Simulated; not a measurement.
## CoSi (P2_13): optical mode 5 T single part against strain, fitted and tested on a withheld row

The database entry behind the starting cell differs from later determinations by our own check (0.1 to 0.3 % short, probably kX units), so it need not match the best structure at ambient conditions.

System: CoSi (P2_13), 4 Si and 4 Co in the cell. From the study “CoSi (P2_13): modes against biaxial strain in the (001) plane”.

Method: DFT PBEsol, scalar-relativistic, plane waves, PAW; PAW set soft_1. Settings shared by all rows: cutoff 420 eV, 8×8×8 k-mesh. These are harmonic frequencies at zero temperature: anharmonic shifts, linewidths and thermal expansion are left out. The runs are without spin polarisation, although Co often carries a moment. The PAW files were made for PBE; the program adapts parts of them to the functional of the run, but their partial waves stay those of PBE, an approximation that was not tested in this session. Only the zone centre was solved, so an instability at another wavevector cannot show here.

Optical modes are counted from below at rest and tracked from member to member by their patterns, and modes that stay within 0.3 cm⁻¹ of each other stand once; the 10 lowest of 21 levels; the edges not held and the atoms are relaxed in each cell; all runs use 8×8×8 k points and Methfessel-Paxton smearing of 0.2 eV.

The table, with one value held back:

| strain (%) | optical mode 5 T single part (cm⁻¹) |
| --- | --- |
| -4 | 234.95 |
| -3 | ? |
| -2 | 237.25 |
| -1 | 236.68 |
| 0 | 234.71 |
| 1 | 230.98 |
| 2 | 225.24 |
| 3 | 217.95 |
| 4 | 209.70 |

**Question.** What optical mode 5 T single part should the row at strain = -3 % hold? Fit a suitable law to the other rows.

**Law.** A mode that keeps its pattern shifts smoothly with strain, linearly at first; a cubic holds the slope and its change. In symbols, ω = c0 + c1 x + c2 x² + c3 x³, x in %, with optical mode 5 T single part in cm⁻¹.

**Fit.** Least squares on 8 rows gives c0 = 234.494, c1 = -2.9864, c2 = -0.76902 and c3 = -0.011616.

| strain (%) | computed | fit | computed − fit |
| --- | --- | --- | --- |
| -4 | 234.95 | 234.879 | 0.071 |
| -2 | 237.25 | 237.484 | -0.234 |
| -1 | 236.68 | 236.723 | -0.043 |
| 0 | 234.71 | 234.494 | 0.216 |
| 1 | 230.98 | 230.727 | 0.253 |
| 2 | 225.24 | 225.352 | -0.112 |
| 3 | 217.95 | 218.300 | -0.350 |
| 4 | 209.70 | 209.501 | 0.199 |

At zero strain the mode shifts by -2.99 cm⁻¹, or -1.27 %, for each percent of strain.

**Prediction.** At strain = -3 % the law predicts 236.846 cm⁻¹. The computed value is 236.64 cm⁻¹, 0.206 below the prediction (0.1 % of it). The row lies between fitted rows, so this is an interpolation. The miss is about equal to the rms residual of the fit, 0.208.

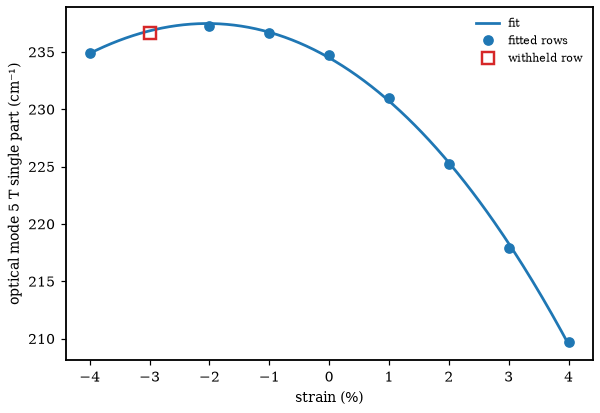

The rows, the fitted law and the withheld row.

Measured cost of this study's runs, whether or not they are used above (PBEsol, CoSi, 8 atoms, k-mesh 8×8×8, cutoff 420 eV), all on 4 threads of Arm Neoverse V1, shared host:

| run | runs | wall time |
| --- | --- | --- |
| cell relaxation | 10 | 22 to 91 s each |
| DFPT phonons | 9 | 2.2 to 4.7 min each |

[Hosts, paths, dates, database ids (printed as entryN), source tags and the programs' standing remarks are cut or masked in the printed files.]
